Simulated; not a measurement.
# Single-point calculation, with input and output: Sr$_{2}$CrFeAsO$_{3}$ (part 1 of 3)

The run: single-point calculation of Sr$_{2}$CrFeAsO$_{3}$ (P2₁/m, 16 atoms in the cell). Method and program: DFT PBE+U, scalar-relativistic, plane waves, PAW, Ueff = 3.7 eV on Cr d; Ueff = 4 eV on Fe d, spin-polarised.

The structure derives from a Materials Project entry. Figures and captions count atoms from 1; the log counts them from 0 in places.

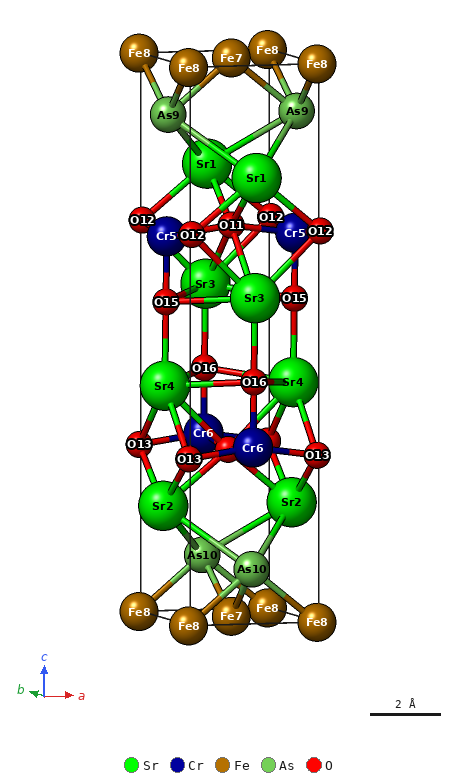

The structure (ball-and-stick view of the cell of the calculation, seen slightly off an axis; atoms are numbered from 1 in the order of the input).

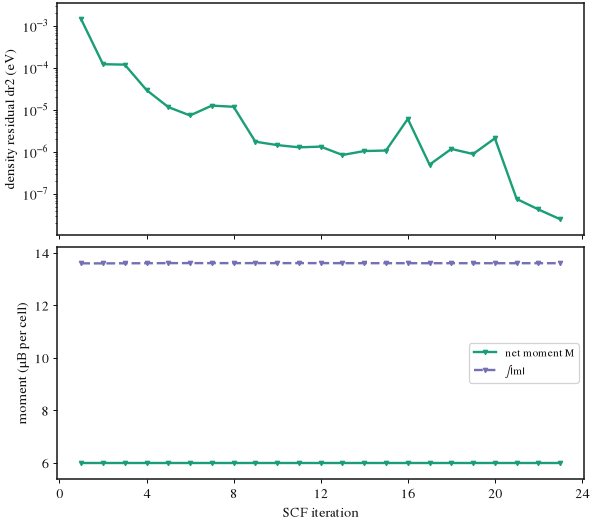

Convergence of the self-consistent field: density residual dr2 and magnetic moment against the SCF iteration. The residual falls unevenly and jumps up by a factor of two or more 3 times on the way down. The net moment stays at 6.0 μB per cell.

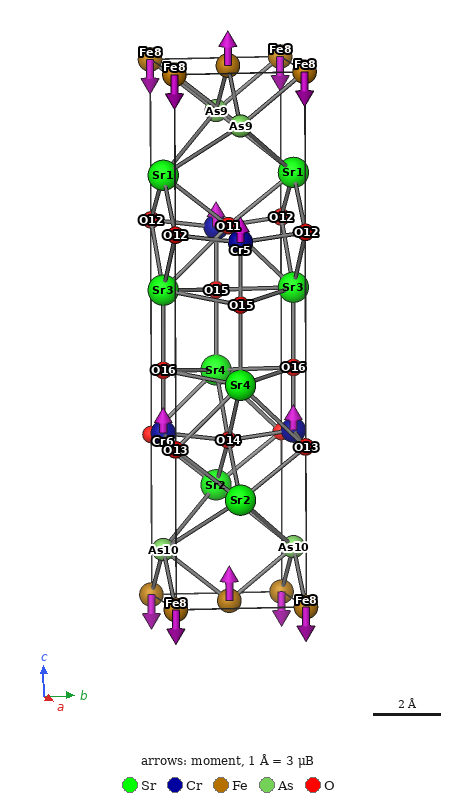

Magnetic moments of the sites as pink arrows (ball-and-stick view of the cell of the calculation, seen slightly off an axis; atoms are numbered from 1 in the order of the input); small moments hardly show. The run is collinear, so the axis drawn is arbitrary. Site moments: Fe8 (−3.23 μB); Fe7 (3.23 μB); Cr5, Cr6 (2.38 μB). They are counted near the atoms and needn't add up to the moment of the cell.

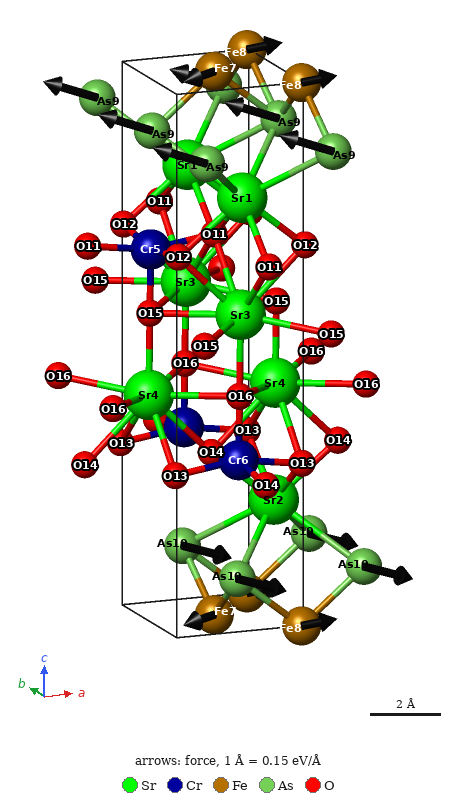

Forces on the atoms as black arrows (ball-and-stick view of the cell of the calculation, seen slightly off an axis; bonded neighbours outside the cell are drawn too; atoms are numbered from 1 in the order of the input); the smallest are left out. The largest act on As10 (0.27 eV/Å); As9 (0.26 eV/Å); Fe7 (0.17 eV/Å); Fe8 (0.16 eV/Å). The geometry is not a stationary point of this energy.

The input and output of the run follow.

**Input file**
```yaml
crystal:
  lattice:
    - [3.9742217247, 0.0, -0.0284752071]
    - [0.0, 3.9959998306, 0.0]
    - [-0.1127516337, 0.0, 16.2354121761]
  atoms:
    - { symbol: Sr, position: [0.5171751902, 0.0, 0.7982222732] }
    - { symbol: Sr, position: [-0.0171751902, 0.5, 0.2017777268] }
    - { symbol: Sr, position: [0.5048061481, 0.0, 0.583241096] }
    - { symbol: Sr, position: [-0.0048061481, 0.5, 0.416758904] }
    - { symbol: Cr, position: [0.0105906806, 0.5, 0.6841832538], spin: 4.0 }
    - { symbol: Cr, position: [0.4894093194, 0.0, 0.3158167462], spin: 4.0 }
    - { symbol: Fe, position: [0.5129533026, 0.5, 0.0004750293], spin: 5.0 }
    - { symbol: Fe, position: [-0.0129533026, 0.0, -0.0004750293], spin: -5.0 }
    - { symbol: As, position: [0.0211584096, 0.5, 0.9022422641] }
    - { symbol: As, position: [0.4788415904, 0.0, 0.0977577359] }
    - { symbol: O, position: [0.5116090237, 0.5, 0.701323842] }
    - { symbol: O, position: [0.0114532483, 0.0, 0.7003849278] }
    - { symbol: O, position: [-0.0116090237, 0.0, 0.298676158] }
    - { symbol: O, position: [0.4885467517, 0.5, 0.2996150722] }
    - { symbol: O, position: [0.0038807847, 0.5, 0.5668697956] }
    - { symbol: O, position: [0.4961192153, 0.0, 0.4331302044] }
basis:
  ecutwfc: 420
  ecutrho_ratio: 4
kpoints:
  mp_grid: { grid: [6, 6, 2] }
hamiltonian:
  xc: pbe
  hubbard:
    sites:
      - { species: Cr, l: d, u_eff: 3.7 }
      - { species: Fe, l: d, u_eff: 4.0 }
  pseudopotentials: { kind: paw, frozen_core: stored }
scf:
  occupations: { method: gaussian, width: 0.05 }
  lower_state_search: "off"
output:
  forces: true
  stress: true
  eigenvalues: true
  populations: true
  hubbard: { sites: [{ species: Cr, l: d }, { species: Fe, l: d }] }
magnetization:
  spin_polarized: true
checkpoint:
  read: start.run
  write: ck
  compress: false
  write_wavefunctions: false
  write_every: 100000
```

Run as:
```bash
dft run input.yaml --threads 4 --pin off --max-ram 10240MiB --backend cpu --events-out ev --progress --plain --runs-dir out
```

**Output**
```
checkpoint.read: the saved state is not known to keep all of this run's symmetry; the run is made under 1 of its 2 symmetry operations, on 40 k-points of its mesh in the place of 32
Sr: projections on atomic orbitals take those of the free atom [Ar 3d10] 4s2 4p6 5s2, of charge +0.00 (hamiltonian.pseudopotentials.projection_atoms); the dataset's partial waves leave at most 2.8e-6 of an orbital's norm unspanned inside its sphere
Cr: projections on atomic orbitals take those of the free atom [Ne] 3s2 3p6 3d5 4s1, of charge +0.00 (hamiltonian.pseudopotentials.projection_atoms); the dataset's partial waves leave at most 7.0e-7 of an orbital's norm unspanned inside its sphere
Fe: projections on atomic orbitals take those of the free atom [Ne] 3s2 3p6 3d6 4s2, of charge +0.00 (hamiltonian.pseudopotentials.projection_atoms); the dataset's partial waves leave at most 1.1e-6 of an orbital's norm unspanned inside its sphere
As: projections on atomic orbitals take those of the free atom [Ar] 3d10 4s2 4p3, of charge +0.00 (hamiltonian.pseudopotentials.projection_atoms); the dataset's partial waves leave at most 1.7e-6 of an orbital's norm unspanned inside its sphere
O: projections on atomic orbitals take those of the free atom [He] 2s2 2p4, of charge +0.00 (hamiltonian.pseudopotentials.projection_atoms); the dataset's partial waves leave at most 1.9e-8 of an orbital's norm unspanned inside its sphere
Engine: dft, x86_64-unknown-linux-gnu
Pseudopotentials: kind: paw
Pseudopotential: Sr, paw, valence charge 10, recommended cutoff 420 eV (normal), Sr.paw
Pseudopotential: Cr, paw, valence charge 14, recommended cutoff 420 eV (normal), Cr.paw
Pseudopotential: Fe, paw, valence charge 16, recommended cutoff 420 eV (normal), Fe.paw
Pseudopotential: As, paw, valence charge 15, recommended cutoff 420 eV (normal), As.paw
Pseudopotential: O, paw, valence charge 6, recommended cutoff 420 eV (normal), O.paw
Functional definition: PBE
  parameter kappa = 0.804
  parameter beta = 0.06672455060314922
  exchange = pbe_x(kappa = kappa, mu = beta*pi^2/3)
  correlation = pbe_c(beta = beta)
Crystal: 16 atoms, lattice volume = 257.822 Å³
Basis set: ecut = 420 eV, 5045 PW (Γ), exchange–correlation on 54×54×240 points (8 copies of the dense FFT grid, shifted against one another)
Bands: 111, of which v1, the nominal top of the filled ones, is band 83 counted from 1 (82 counted from 0)
Symmetry: 1 space group operations
k-points: 40 of 72 (time reversal used)
Non-local potential: Sr, projectors of the file, l = 0: 3, l = 1: 2, l = 2: 2
Non-local potential: Cr, projectors of the file, l = 0: 3, l = 1: 2, l = 2: 3, l = 3: 1
Non-local potential: Fe, projectors of the file, l = 0: 3, l = 1: 2, l = 2: 3, l = 3: 1
Non-local potential: As, projectors of the file, l = 0: 2, l = 1: 2, l = 2: 3, l = 3: 1
Non-local potential: O, projectors of the file, l = 0: 2, l = 1: 2, l = 2: 1
PAW form: soft (Blöchl's): semilocal exchange-correlation on the pseudo side does not see the compensation charge
PAW one-centre angular grid: Sr, 110 points (default); XC on 64 Gauss nodes
PAW one-centre angular grid: Cr, 590 points (default); XC on 64 Gauss nodes
PAW one-centre angular grid: Fe, 590 points (default); XC on 64 Gauss nodes
PAW one-centre angular grid: As, 590 points (default); XC on 64 Gauss nodes
PAW one-centre angular grid: O, 110 points (default); XC on 64 Gauss nodes
Initial density: read from a saved state, or passed on in memory by an earlier SCF of this step, an earlier step, the calling program or the single point that the run made first
Stability of the state it starts from, as read at its close in the collinear treatment: could not be told (lowest Ritz value 0.022 of the free energy's curvature over one without interaction, by its minimisation under no symmetry); nothing settles its magnetic order
Starting moments: Σ|m| = 18 μB on 4 of 16 sites; this step starts from the density that it was given
Initial wavefunctions: pseudopotential atomic-orbital guess
Functional: x = pbe(κ = 0.804, μ = 0.2195149727645171), c = pbe(β = 0.06672455060314922)
iter 1 solved again at ethr=1.84e-6 eV; its pass at ethr=3.10e-3 eV (dr2=3.06e-3 eV) is discarded
```

Time and hardware: a run of the PBE+U single point behind this (16 atoms in its input) took 2.3 min of wall time on 4 threads of AMD EPYC 7R13 (Zen 3), with a peak memory of 2.3 GiB. The host was shared, and the program was a development build.
